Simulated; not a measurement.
Geometry relaxation of BH3O

The run: geometry relaxation of BH3O. Method and program: RKS PBE0-D4/def2-TZVP.

Figures and captions count atoms from 1; the log counts them from 0 in places.

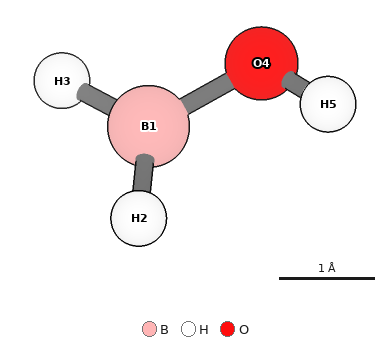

Fig. 1: The input geometry (ball-and-stick view, seen at an oblique angle; atoms are numbered from 1 in the order of the input). Bond lengths as drawn: B–H 1.19 to 1.20 Å, B–O 1.36 Å and H–O 0.96 Å.

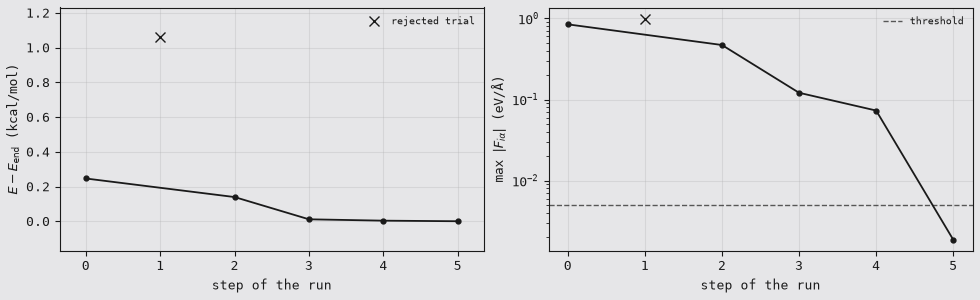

Fig. 2: Progress of the relaxation, step by step (the first geometry is step 0 here and step 1 in the log).

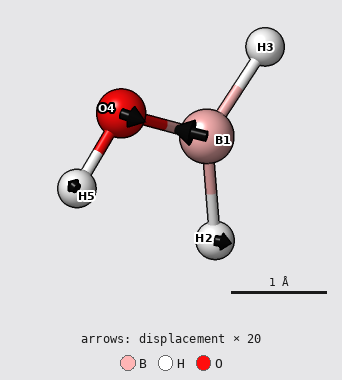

Fig. 3: The starting structure with the displacements as black arrows, magnified 20 times (ball-and-stick view, seen at a tilt). The two geometries are laid on each other by the best rigid fit. Over 5 geometry steps the energy falls by 0.25 kcal/mol. The largest force component goes from 0.85 to 0.0019 eV/Å. The line search rejected the trial step at point 1 (counted from 0) and went back. The atom that moves furthest after the best rigid fit is B1 (0.020 Å). By element the largest moves are B 0.020 Å, O 0.015 Å, H 0.009 Å. Among the contacts that change: B1–O4 1.364 → 1.348 Å, B1–H2 1.197 → 1.202 Å. (Atoms are counted from 1 in the order of the input.)

The input and output of the run follow.

## Input file
```yaml
crystal:
  periodic: [false, false, false]
  atoms:
    - {symbol: B, position_ang: [-1.499358, 0.122395, -0.466093]}
    - {symbol: H, position_ang: [-2.210638, -0.679864, -0.997248]}
    - {symbol: H, position_ang: [-1.204125, 1.169031, -0.955573]}
    - {symbol: O, position_ang: [-1.049528, -0.099982, 0.802441]}
    - {symbol: H, position_ang: [-1.313373, -0.956146, 1.149635]}
basis:
  gaussian: {orbitals: def2-TZVP}
hamiltonian: {xc: pbe0, dispersion: d4}
relax: {f_tol: 0.005, max_steps: 200}
```

Command:
```bash
dft run in.yaml --threads 4 --pin off --events-out ev --progress --plain --max-ram 9574MiB
```

## What the program printed
```
Functional definition: PBE0
  name "PBE0"
  cite "Adamo & Barone, J. Chem. Phys. 110, 6158 (1999) doi:10.1063/1.478522"
  cite "Perdew, Burke & Ernzerhof, Phys. Rev. Lett. 77, 3865 (1996) doi:10.1103/PhysRevLett.77.3865"
  parent pbe
  parameter a = 0.25
  parameter kappa = 0.804
  parameter beta = 0.06672455060314922
  exchange = (1 - a)*pbe_x(kappa = kappa, mu = beta*pi^2/3) + a*exact_x
  correlation = pbe_c(beta = beta)
452 factors; their error is unknown
mean field evaluation 1: about -2767.3478 eV, gradient 4.6e1 eV
mean field evaluation 2: about -2761.7964 eV, gradient 7.2e1 eV
mean field evaluation 4: about -2770.8192 eV, gradient 1.5e0 eV
mean field evaluation 8: about -2770.8256 eV, gradient 1.5e-2 eV
mean field evaluation 16: about -2770.8264 eV, gradient 2.1e-5 eV
mean field -2770.82637749 eV, -101.8259912393 hartree, gradient 2.1e-5 eV, S^2 0.000000; 0 other end points of the search recorded, 0 dependent functions left out
the calculation of the forces begins
reference -2770.82640233 eV, -101.8259921520 hartree; 8, 8 occupied and 72, 72 virtual orbitals, 452 factors
relax step   1: F+E_penalty+E_count = -2770.85279522 eV  Δ(F+E_penalty+E_count) = +0.000e0 eV  max|allowed force component| = 8.469e-1 eV/Å  Δτ_max = 0.0000 Å  (24 SCF iters, accepted)
these checks for a lower state are left out or cut short: starts, cluster_reference, orbital_swaps, neighbouring_geometries, increment
452 factors; their error is unknown
mean field -2770.79102013 eV, -101.8246918803 hartree, gradient 2.0e-5 eV, S^2 0.000000; 0 other end points of the search recorded, 0 dependent functions left out
the calculation of the forces begins
reference -2770.79104493 eV, -101.8246927916 hartree; 8, 8 occupied and 72, 72 virtual orbitals, 452 factors
relax step   2: F+E_penalty+E_count = -2770.81745615 eV  Δ(F+E_penalty+E_count) = +3.534e-2 eV  max|allowed force component| = 9.982e-1 eV/Å  Δτ_max = 0.0783 Å  (27 SCF iters, rejected (line search))
these checks for a lower state are left out or cut short: starts, cluster_reference, orbital_swaps, neighbouring_geometries, increment
452 factors; their error is unknown
mean field -2770.83101491 eV, -101.8261616613 hartree, gradient 1.7e-5 eV, S^2 0.000000; 0 other end points of the search recorded, 0 dependent functions left out
the calculation of the forces begins
reference -2770.83103966 eV, -101.8261625707 hartree; 8, 8 occupied and 72, 72 virtual orbitals, 452 factors
relax step   3: F+E_penalty+E_count = -2770.85743214 eV  Δ(F+E_penalty+E_count) = -4.637e-3 eV  max|allowed force component| = 4.709e-1 eV/Å  Δτ_max = 0.0229 Å  (27 SCF iters, accepted)
these checks for a lower state are left out or cut short: starts, cluster_reference, orbital_swaps, neighbouring_geometries, increment
452 factors; their error is unknown
mean field evaluation 32: about -2770.8347 eV, gradient 3.6e-3 eV
mean field -2770.83656331 eV, -101.8263655613 hartree, gradient 1.7e-5 eV, S^2 0.000000; 0 other end points of the search recorded, 0 dependent functions left out
the calculation of the forces begins
reference -2770.83658808 eV, -101.8263664715 hartree; 8, 8 occupied and 72, 72 virtual orbitals, 452 factors
relax step   4: F+E_penalty+E_count = -2770.86298654 eV  Δ(F+E_penalty+E_count) = -5.554e-3 eV  max|allowed force component| = 1.213e-1 eV/Å  Δτ_max = 0.0123 Å  (27 SCF iters, accepted)
these checks for a lower state are left out or cut short: starts, cluster_reference, orbital_swaps, neighbouring_geometries, increment
452 factors; their error is unknown
mean field -2770.83690007 eV, -101.8263779369 hartree, gradient 1.8e-5 eV, S^2 0.000000; 0 other end points of the search recorded, 0 dependent functions left out
the calculation of the forces begins
reference -2770.83692482 eV, -101.8263788464 hartree; 8, 8 occupied and 72, 72 virtual orbitals, 452 factors
relax step   5: F+E_penalty+E_count = -2770.86332757 eV  Δ(F+E_penalty+E_count) = -3.410e-4 eV  max|allowed force component| = 7.320e-2 eV/Å  Δτ_max = 0.0035 Å  (28 SCF iters, accepted)
these checks for a lower state are left out or cut short: starts, cluster_reference, orbital_swaps, neighbouring_geometries, increment
452 factors; their error is unknown
mean field -2770.83703907 eV, -101.8263830450 hartree, gradient 1.8e-5 eV, S^2 0.000000; 0 other end points of the search recorded, 0 dependent functions left out
the calculation of the forces begins
reference -2770.83706379 eV, -101.8263839534 hartree; 8, 8 occupied and 72, 72 virtual orbitals, 452 factors
relax step   6: F+E_penalty+E_count = -2770.86347111 eV  Δ(F+E_penalty+E_count) = -1.435e-4 eV  max|allowed force component| = 1.870e-3 eV/Å  Δτ_max = 0.0040 Å  (28 SCF iters, accepted)
452 factors; their error is unknown
mean field evaluation 64: about -2770.8353 eV, gradient 1.7e-1 eV
mean field -2770.83703907 eV, -101.8263830450 hartree, gradient 1.8e-5 eV, S^2 0.000000; 1 other end points of the search recorded, 0 dependent functions left out
the calculation of the forces begins
reference -2770.83706379 eV, -101.8263839534 hartree; 8, 8 occupied and 72, 72 virtual orbitals, 452 factors
Total energy: -2770.86349583 eV, -101.8273553130 hartree
Atom 0 at    -1.510897     0.127804    -0.450061 Å, force    -0.000086    -0.000090     0.000116 eV/Å
Atom 1 at    -2.204879    -0.681868    -1.004620 Å, force     0.001661     0.001821     0.001524 eV/Å
Atom 2 at    -1.202544     1.166474    -0.956863 Å, force    -0.000802    -0.001733    -0.000054 eV/Å
Atom 3 at    -1.041425    -0.105424     0.791586 Å, force     0.000074     0.001870    -0.001447 eV/Å
Atom 4 at    -1.317277    -0.951553     1.153120 Å, force    -0.000847    -0.001867    -0.000139 eV/Å
Dipole moment:    -0.109976    -0.298893     0.101463 e Å
```

## Trajectory as extended XYZ (Å, eV, eV/Å), 6 frames, from step=1 to step=6
```
5
Properties=species:S:1:pos:R:3:forces:R:3 step=1 energy=-2770.85279
B    -1.4994    0.1224   -0.4661    0.0187   0.0194   0.8469
H    -2.2106   -0.6799   -0.9972    0.0372  -0.0989  -0.1262
H    -1.2041    1.1690   -0.9556    0.0695   0.0099  -0.0851
O    -1.0495   -0.1000    0.8024   -0.0933   0.0458  -0.6463
H    -1.3134   -0.9561    1.1496   -0.0322   0.0238   0.0108
5
Properties=species:S:1:pos:R:3:forces:R:3 step=2 energy=-2770.81746 accepted=F
B    -1.5612    0.1553   -0.4310    0.9982  -0.4991   0.0172
H    -2.1859   -0.6966   -1.0097   -0.2844   0.2103   0.1455
H    -1.1876    1.1620   -0.9631   -0.2734   0.0855   0.1117
O    -1.0158   -0.1158    0.7851   -0.5433   0.1685  -0.2385
H    -1.3265   -0.9495    1.1520    0.1029   0.0349  -0.0360
5
Properties=species:S:1:pos:R:3:forces:R:3 step=3 energy=-2770.85743
B    -1.5083    0.1196   -0.4570   -0.1726   0.1524  -0.1726
H    -2.2081   -0.6741   -1.0102   -0.0625  -0.1495  -0.1080
H    -1.2016    1.1622   -0.9458    0.0386   0.0801  -0.1118
O    -1.0530   -0.1047    0.7803    0.2457  -0.0996   0.4709
H    -1.3060   -0.9476    1.1660   -0.0492   0.0166  -0.0785
5
Properties=species:S:1:pos:R:3:forces:R:3 step=4 energy=-2770.86299
B    -1.5138    0.1271   -0.4538    0.0562  -0.0105   0.1213
H    -2.2059   -0.6806   -1.0073   -0.0337  -0.0345  -0.0346
H    -1.2003    1.1657   -0.9538   -0.0089   0.0254  -0.0353
O    -1.0447   -0.1055    0.7893    0.0061   0.0077  -0.0138
H    -1.3124   -0.9512    1.1587   -0.0197   0.0118  -0.0376
5
Properties=species:S:1:pos:R:3:forces:R:3 step=5 energy=-2770.86333
B    -1.5127    0.1276   -0.4521    0.0369  -0.0120   0.0732
H    -2.2056   -0.6817   -1.0063   -0.0121  -0.0077  -0.0121
H    -1.2011    1.1665   -0.9552   -0.0089   0.0055  -0.0163
O    -1.0427   -0.1057    0.7904   -0.0056   0.0113  -0.0248
H    -1.3149   -0.9512    1.1563   -0.0103   0.0029  -0.0200
5
Properties=species:S:1:pos:R:3:forces:R:3 step=6 energy=-2770.86347
B    -1.5109    0.1278   -0.4501   -0.0001  -0.0001   0.0001
H    -2.2049   -0.6819   -1.0046    0.0017   0.0018   0.0015
H    -1.2025    1.1665   -0.9569   -0.0008  -0.0017  -0.0001
O    -1.0414   -0.1054    0.7916    0.0001   0.0019  -0.0014
H    -1.3173   -0.9516    1.1531   -0.0008  -0.0019  -0.0001
```

## Summary

```tsv
quantity	value
outcome	converged
total energy	−2770.8635 eV
mean-field energy	−2770.8371 eV
dispersion energy	−0.0264 eV
SCF solution under orbital rotations	stable
largest force (length of the vector) at the end	0.003 eV/Å
dipole moment	1.61 D
hardware	4 threads of Arm Neoverse V1, 23 GiB of memory available, shared host
wall time	2.4 s (CPU time 8 s)
peak memory	0.47 GiB
```
